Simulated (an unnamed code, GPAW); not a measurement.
**Energy-loss spectra of CdClF (model structure) at finite momentum**

What would EELS show for CdClF (model structure) at finite q? The structure is a model built here, which may or may not match a known phase. The cell is first relaxed with the unnamed code.

Program: GPAW 26.7.0. Level of theory: DFT, LDA, plane-wave PAW (GPAW data sets), scalar-relativistic, RPA, finite momentum transfer. Results are calculated unless marked as measured.

**1. Set-up**

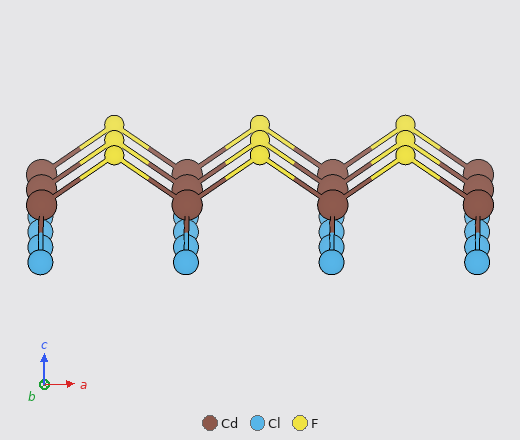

Start, viewed nearly edge on; cadmium brown, chlorine blue, fluorine yellow. 3×3×1 cells are drawn. Some periodic images of atoms are drawn too.

The cell holds 3 atoms: 1 Cd, 1 Cl and 1 F. Cell: a = 3.636 Å, b = 3.634 Å, c = 28.785 Å, α = 90.0°, β = 90.0°, γ = 89.9°. The Cl of the upper face replaced by F in a single layer of CdCl2. Vacuum lies along c. The height across the vacuum is the one that the program set for its solve, not the one typed.

**2. Relaxation**

Spectra hang on bond lengths, so the cell is first brought to its minimum.

This step: DFT, LDA, plane-wave PAW, default files, scalar-relativistic, relaxation (unnamed code).

input.yaml reads:

```yaml
crystal:
  lattice:
    - [3.63637127, 0.0, 0.0]
    - [0.0057905, 3.63354319, 0.0]
    - [0.0, 0.0, 18.82076046]
  atoms:
    - { symbol: Cd, position: [0.00858746, 0.49800599, 0.50010689] }
    - { symbol: Cl, position: [0.0, 0.0, 0.4337837] }
    - { symbol: F, position: [0.50758646, 0.51474692, 0.5662163] }
  periodic: [true, true, false]
kpoints:
  mp_grid: { grid: [6, 6, 1] }
scf:
  occupations: { method: fermi_dirac, width: 0.05 }
hamiltonian:
  xc: lda
output:
  forces: true
  stress: true
relax:
  f_tol: 0.02
  max_steps: 50
  cell: {}
```

The run is started by

```bash
$ dft run input.yaml --threads 1 --pin off --max-ram 4096MiB --backend cpu --events-out ev --progress --plain --runs-dir out
```

Numbers of over 12 decimals in the logs are rounded to 6 here.

Output:

```text
[...]
F+E_penalty+E_count = -9956.94167738 eV   max|allowed force component| = 1.497e-2 eV/Å   (the final SCF, on the basis selected at the relaxed cell)
  cell:  # Å, volume = 414.3092 Å³
    - [3.626774, 0.00318627, 0]
    - [0.008959, 3.968618, 0]
    - [0, 0, 28.784964]
  atoms:
    - { symbol: Cd, position: [0.00861453, 0.505651, 0.330984] }
    - { symbol: Cl, position: [-0.000311228, 0.00485333, 0.282448] }
    - { symbol: F, position: [0.507871, 0.502249, 0.367397] }
[key lines of the parts left out:]
SCF converged after 7 iterations
Free energy (F): -9956.941677 eV
Fermi energy:    -6.267980 eV
P = ½ c Tr σ = 0.0365 N/m
```

Run time: 1.7 min. Hardware: 1 thread of Arm Neoverse V2, shared host; peak memory 0.49 GiB.

With the open boundary the program solves in a cell lengthened to 28.8 Å along the normal; volumes below are of that cell.

Step by step:

```
step  energy less that of the first step (eV)  largest force component (eV/Å)  volume (Å³)
   1                                   0.0000                          4.0296       380.33
   2                                  -0.5608                          1.0023       392.89
   3                                  -0.6160                          0.2028       397.23
   4                                  -0.6213                          0.0189       400.54
   5                                  -0.6216                          0.0422       402.54
   6                                  -0.6216                          0.0295       404.66
   7                                  -0.6215                          0.0077       405.24
  8*                                  -0.6377                          0.0087       405.24
   9                                  -0.6386                          0.0227       411.02
  10                                  -0.6379                          0.0150       414.31
 11*                                  -0.6411                          0.0150       414.31
```

Relaxation steps marked * repeat the geometry before them on a plane-wave basis chosen anew for their cell, so energy and pressure can jump there.

| cell as run | before | after | change |
| --- | --- | --- | --- |
| a (Å) | 3.636 | 3.627 | -0.3 % |
| b (Å) | 3.634 | 3.969 | +9.2 % |
| γ (°) | 89.91 | 89.82 | -0.1 % |

The atoms that moved most (Å, along periodic axes as changes of fractional coordinates times the final cell, across vacuum about the mean position):

```csv
atom,dx,dy,dz,length
Cd1,0.000,0.030,0.115,0.119
F3,0.001,-0.050,-0.081,0.095
Cl2,-0.001,0.019,-0.034,0.039
```

The relaxed structure:

```cif
data_structure
_symmetry_space_group_name_H-M 'P 1'
_symmetry_Int_Tables_number 1
_cell_length_a 3.6268
_cell_length_b 3.9686
_cell_length_c 28.7850
_cell_angle_alpha 90.000
_cell_angle_beta 90.000
_cell_angle_gamma 89.820
_cell_volume 414.31
loop_
_atom_site_label
_atom_site_type_symbol
_atom_site_fract_x
_atom_site_fract_y
_atom_site_fract_z
_atom_site_occupancy
Cd1 Cd 0.00861 0.50565 0.33098 1
Cl2 Cl 0.99969 0.00485 0.28245 1
F3 F 0.50787 0.50225 0.36740 1
```

The relaxation ends with a largest force component of 0.015 eV/Å.

**3. Ground state**

The self-consistent density comes first; it also tells whether there is a gap, which decides the occupations and the need for a Drude term.

This step: DFT, LDA, plane-wave PAW (GPAW data sets), scalar-relativistic, ground state (GPAW 26.7.0).

The cell differs from the one that the last finished run ended in (c 28.785 → 18.821 Å).

gs.py reads:

```python
from ase import Atoms
from ase.dft.bandgap import bandgap
from gpaw import GPAW, PW, FermiDirac

atoms = Atoms(['Cd', 'Cl', 'F'],
              cell=[[3.626773755800, 0.003186265400, 0.000000000000],
                    [0.008959004400, 3.968617502200, 0.000000000000],
                    [0.000000000000, 0.000000000000, 18.820760460000]],
              scaled_positions=[[0.008614528400, 0.505650545500, 0.509270677800],
                                [0.999688771500, 0.004853327600, 0.435038052500],
                                [0.507870620100, 0.502249036900, 0.564961947500]],
              pbc=[True, True, False])
atoms.calc = GPAW(mode=PW(400), xc='LDA', kpts={'size': (6, 6, 1), 'gamma': True},
                  occupations=FermiDirac(0.05), maxiter=150, txt='gs.txt')
print('energy (eV)', atoms.get_potential_energy())
print('Fermi level (eV)', atoms.calc.get_fermi_level())
print('valence electrons', atoms.calc.get_number_of_electrons())
print('gap (eV)', bandgap(atoms.calc, output=None)[0])
print('direct gap (eV)', bandgap(atoms.calc, direct=True, output=None)[0])
atoms.calc.write('gs.gpw')
```

The run is started by

```bash
$ OMP_NUM_THREADS=1 python gs.py
```

Output:

```text
__  _  _
 | _ |_)|_||  |
 |__||  | ||/\| - 26.7.0

Versions:
  Python: 3.12.14
  ASE:    3.29.0
  Numpy:  2.5.5
  Scipy:  1.18.1
  Libxc:  7.0.0

Input parameters:
  mode=PW(ecut=400.0),
  kpts=MonkhorstPack(size=(6, 6, 1), gamma=True),
  maxiter=150,
  occupations=Occupations(name='fermi-dirac', width=0.05, fixmagmom=False),
  xc=XC(name='LDA')

Diagonalizing LCAO Hamiltonian
Converting LCAO to pw mode

             F
[...]
|         15 |         1.704 |     0.000 |
|         16 |         2.044 |     0.000 |

Gap: 3.097 eV
Transition (v -> c):
  (s=0, k=3, n=12, [0.00, 0.50, 0.00]) -> (s=0, k=0, n=13, [0.00, 0.00, 0.00])
Direct/indirect transitions are different
Direct gap: 3.173 eV
Transition at: (s=0, k=0, n=12, [0.00, 0.00, 0.00])
vacuum-level: 2.027  # V

--- standard output ---
energy (eV) -9.085891
Fermi level (eV) -4.248252
valence electrons 26.0
gap (eV) 3.096925
direct gap (eV) 3.173355
[key lines of the parts left out:]
Converged in 10 steps
Free energy:      -9.085891
dipole moment: (2.044072, -14.433779, -0.007838)  # |e|*Ang
```

This step gave:

- energy: -9.086 eV
- Fermi energy: -4.248 eV
- gap on the k-mesh: 3.097 eV
- direct gap on the mesh: 3.173 eV
- electrons: 26

There is a gap, 3.10 eV on this mesh (points off the mesh can give less).

**4. Bands for the response**

The response needs many more empty bands than the density does.

This step: DFT, LDA, plane-wave PAW (GPAW data sets), scalar-relativistic, bands at fixed density (GPAW 26.7.0).

nscf.py reads:

```python
from ase.dft.bandgap import bandgap
from gpaw import GPAW, FermiDirac

calc = GPAW('gs.gpw').fixed_density(kpts={'size': (17, 16, 1), 'gamma': True}, nbands=61, convergence={'bands': 55},
                                    occupations=FermiDirac(0.001), txt='nscf.txt')
print('gap (eV)', bandgap(calc, output=None)[0])
print('direct gap (eV)', bandgap(calc, direct=True, output=None)[0])
print('top band over the Fermi level (eV)', min(calc.get_eigenvalues(kpt=k)[54] for k in range(len(calc.get_ibz_k_points()))) - calc.get_fermi_level())
calc.write('full.gpw', mode='all')
```

The run is started by

```bash
$ OMP_NUM_THREADS=1 python nscf.py
```

Output:

```text
Diagonalizing LCAO Hamiltonian
Converting LCAO to pw mode
convergence criteria:
- Maximum integral of absolute [eigenst]ate change: 4e-08 eV^2 / valence electron
maximum number of iterations: 150

SCF iterations
|iter     |      energy | eigst |  dens |
|iter:   1||             | +3.51 |       |
|iter:   2||             | +2.12 |       |
|iter:   3||             | +1.13 |       |
[...]
|iter:  12||             | -6.38 |       |
|iter:  13||             | -6.95 |       |
|iter:  14||             | -7.46c|       |
SCF steps: 14
  __  _  _
 | _ |_)|_||  |
 |__||  | ||/\| - 26.7.0

Versions:
  Python: 3.12.14
  ASE:    3.29.0
  Numpy:  2.5.5
  Scipy:  1.18.1
  Libxc:  7.0.0

Input parameters:
  mode=PW(ecut=400.0),
  convergence={'bands': 55},
  gpts=array([18, 20, 90]),
  kpts=MonkhorstPack(size=(17, 16, 1), gamma=True),
  maxiter=150,
  nbands=61,
  occupations=Occupations(name='fermi-dirac', width=0.001, fixmagmom=False),
  parallel={},
  xc=XC(name='LDA')

--- standard output ---
gap (eV) 3.096925
direct gap (eV) 3.173355
top band over the Fermi level (eV) 19.317297
```

**5. Loss at finite momentum**

The inverse dielectric function at finite momentum is what electrons and inelastic X-rays measure.

This step: DFT, LDA, plane-wave PAW (GPAW data sets), scalar-relativistic, RPA, finite momentum transfer (GPAW 26.7.0).

eels.py reads:

```python
import numpy as np
from gpaw.response.df import DielectricFunction

df = DielectricFunction('full.gpw', frequencies={'type': 'nonlinear', 'domega0': 0.03, 'omega2': 8},
                        ecut=50,
                        eta=0.1,
                        nbands=55,
                        truncation='2D',
                        txt='df.txt')
for i, q_c in enumerate([[0.0000000000, 0.0625000000, 0.0000000000], [0.0000000000, 0.1875000000, 0.0000000000], [0.0000000000, 0.3125000000, 0.0000000000], [0.0000000000, 0.5000000000, 0.0000000000], [0.0000000000, 0.7500000000, 0.0000000000], [0.0000000000, 1.0000000000, 0.0000000000]]):
    df.get_eels_spectrum(xc='RPA', q_c=np.array(q_c), filename=f'eels_{i}.csv')
```

The run is started by

```bash
$ OMP_NUM_THREADS=1 python eels.py
```

Output:

```text
Using integrator: PointIntegrator
NonLinearFrequencyDescriptor(from 0.000 to 43.551 eV, 447 points)
Nonperiodic BCs:  [False False  True]
Using integrator: PointIntegrator
NonLinearFrequencyDescriptor(from 0.000 to 43.551 eV, 447 points)
Nonperiodic BCs:  [False False  True]

Calculating chi0 body with:
    Ground state adapter containing:
    Number of spins: 1
    Number of kpoints: 272
    Number of irreducible kpoints: 137
    Number of completely occupied states: 13
    Number of partially occupied states: 13

    Linear response parametrization:
    q_c: [0.0, 0.0625, 0.0]
    Number of frequency points: 447
    Planewave cutoff: 50.0
    Number of bands: 55
    Number of planewaves: 209
    Broadening (eta): 0.1

Integrating chi0 body.

Symmetries of q_c:
    Direct symmetries (Uq -> q): 1
    Indirect symmetries (TUq -> q): 0
In total 1 allowed symmetries.

  ( 1  0  0)
  ( 0  1  0)
  ( 0  0  1)

272 groups of equivalent kpoints. 0.0% reduction.

Integral kind: spectral function
```

Read-outs, printed or worked out from the files:

* centre of weight of the strongest loss peak in the window: 11.22 eV

The loss function −Im 1/ε(q,E) has structure finer than the step of the table below, so its rows give means over 1 eV, whole bins alone (the curve runs from 0 to 19.2 eV). Peaks (eV: height): q = 0.10 Å⁻¹ 6.1: 0.347, 9.3: 0.559, 11.2: 0.562, 13.6: 0.433; q = 0.30 Å⁻¹ 9.2: 0.327, 12.1: 0.444, 13.8: 0.353, 17.7: 0.271; q = 0.49 Å⁻¹ 9.8: 0.192, 12.3: 0.323, 14.6: 0.291, 17.8: 0.256; q = 0.79 Å⁻¹ 12.3: 0.208, 14.0: 0.205, 16.3: 0.185, 17.8: 0.205; q = 1.19 Å⁻¹ 14.6: 0.136, 16.3: 0.134.

The momentum lies along (0.00, 1.00, 0.00); shown as far as the bands summed reach, 19 eV; for a sheet the height is as the program scales it. The loss function −Im 1/ε(q,E) by energy loss; means over each step:

```csv
energy loss (eV),q = 0.10 Å⁻¹,q = 0.30 Å⁻¹,q = 0.49 Å⁻¹,q = 0.79 Å⁻¹,q = 1.19 Å⁻¹
1,0.00120,5.5e-4,3.4e-4,2.2e-4,1.4e-4
2,0.00302,0.00132,7.9e-4,4.9e-4,3.1e-4
3,0.00901,0.00315,0.00171,0.00105,6.5e-4
4,0.131,0.0375,0.0113,0.00569,0.00441
5,0.205,0.0900,0.0558,0.0276,0.0135
6,0.276,0.121,0.0737,0.0467,0.0264
7,0.289,0.134,0.0827,0.0454,0.0346
8,0.274,0.127,0.0808,0.0589,0.0324
9,0.486,0.242,0.146,0.102,0.0570
10,0.390,0.244,0.170,0.0900,0.0583
11,0.460,0.246,0.155,0.0954,0.0578
12,0.501,0.386,0.269,0.165,0.0922
13,0.340,0.298,0.241,0.167,0.0975
14,0.381,0.342,0.273,0.196,0.124
15,0.300,0.309,0.252,0.172,0.129
16,0.227,0.253,0.226,0.169,0.120
17,0.218,0.225,0.207,0.164,0.113
18,0.214,0.248,0.242,0.198,0.126
```

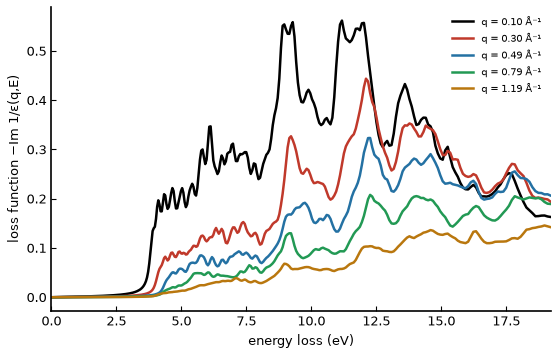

Loss function −Im 1/ε(q,E), plotted against energy loss.

**6. Outcome**

| Quantity | Value |
| --- | --- |
| centre of weight of the strongest loss peak in the window (loss at finite momentum, q = 0.10 per Å) | 11.2 eV |

In words: At q = 0.10 Å⁻¹ the loss function has distinct maxima near 6.1 eV, 9.3 eV, 11.2 eV and 13.6 eV. Heights and fine structure depend on the k-mesh and the broadening typed. The window ends at 19 eV, and stronger loss can lie above it. Excitons are missing, and the LDA gap shifts the onset of loss.

[Machine, clock and banner lines and Python warnings are left out of the logs.]

[Logs are printed without paths, hosts, clocks, repeated set-up lines and the standing remarks that a program may print on its own settings, such as how far it seeks lower states.]

[Hosts, paths, dates, database ids (printed as entryN), source tags and the programs' standing remarks are cut or masked in the printed files.]
